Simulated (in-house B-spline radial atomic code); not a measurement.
Ionisation energy of In⁺ ([Kr] 4d¹⁰ 5s² → [Kr] 4d¹⁰ 5s). All-electron spherical atom, scalar X2C, Slater potential start, no spin-orbit coupling, Breit or QED terms; computed with a B-spline radial code. Differences of total energies, each species on its own start, beside the G₀W₀ level.

```
Z = 49
electrons = 48.0
configuration = [Kr] 4d10 5s2
hamiltonian = x2c
method = slater
lmax = 9
rms_radius = 4.6156
spin_polarised = False
box_radius = 23.78
intervals = 104
ion_configuration = [Kr] 4d10 5s1
```

Launched with:
```bash
python run_gw.py task.json out
```

By method:

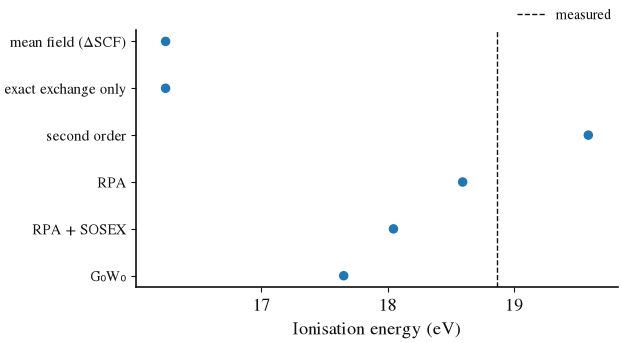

| Method | Ionisation energy (eV) |
| --- | --- |
| mean field (ΔSCF) | 16.24 |
| exact exchange only | 16.24 |
| second order | 19.59 |
| RPA | 18.59 |
| RPA + SOSEX | 18.05 |
| G₀W₀ | 17.65 |

The values run from 16.24 eV (mean field (ΔSCF) and exact exchange only) to 19.59 eV (second order). The measured value is 18.87 eV; nearest to it come RPA (−0.28) and second order (+0.72), furthest exact exchange only (−2.63 eV).

Timing: the run behind this took 15 s on one thread of Intel Xeon Platinum 8488C (Sapphire Rapids). The host was shared with other jobs.
